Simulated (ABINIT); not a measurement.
# Bands of TaAgO₃ along high-symmetry lines

TaAgO₃, cubic, space group Pm3̄m (No. 221); a = 3.999 Å. The plot shows bands taken from a PBEsol calculation by ABINIT (a plane-wave cutoff of 1007 eV). Dots are the computed points. Zero is the top of the valence band.

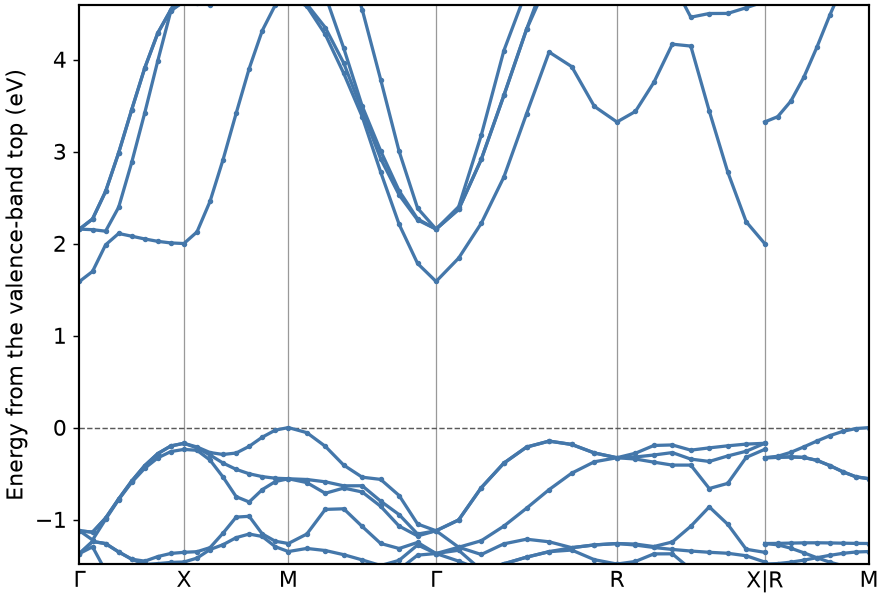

Along this path the valence-band top lies at M and the conduction-band bottom at Γ. That makes an indirect gap of 1.59 eV. Vertical transitions start at 2.17 eV, at X. Gaps from PBEsol tend to fall short of measured ones, often by a third or more. The run leaves out spin–orbit coupling, which for Ta splits and shifts bands noticeably. Whether TaAgO₃ takes this structure at room conditions isn't tested here.

| point | highest filled (eV) | lowest empty (eV) | difference (eV) |
| --- | --- | --- | --- |
| Γ | −1.12 | 1.59 | 2.71 |
| X | −0.17 | 2.00 | 2.17 |
| M | 0.00 | 4.69 | 4.69 |
| R | −0.33 | 3.32 | 3.65 |

Some of these levels lie outside the frame of the plot.

Measured cost of this study's runs, whether or not they are used above (ABINIT, PBEsol, TaAgO3, 5 atoms, cutoff 37 Ha), all on 1 thread of Intel Xeon 6975P-C (Granite Rapids), shared host:

| run | k-mesh | wall time |
| --- | --- | --- |
| SCF | 6×6×6 | 2.5 min |
| bands | – | 2.7 min |

Each time is that of one step. Some steps read the files of earlier runs, which need not all be listed here.
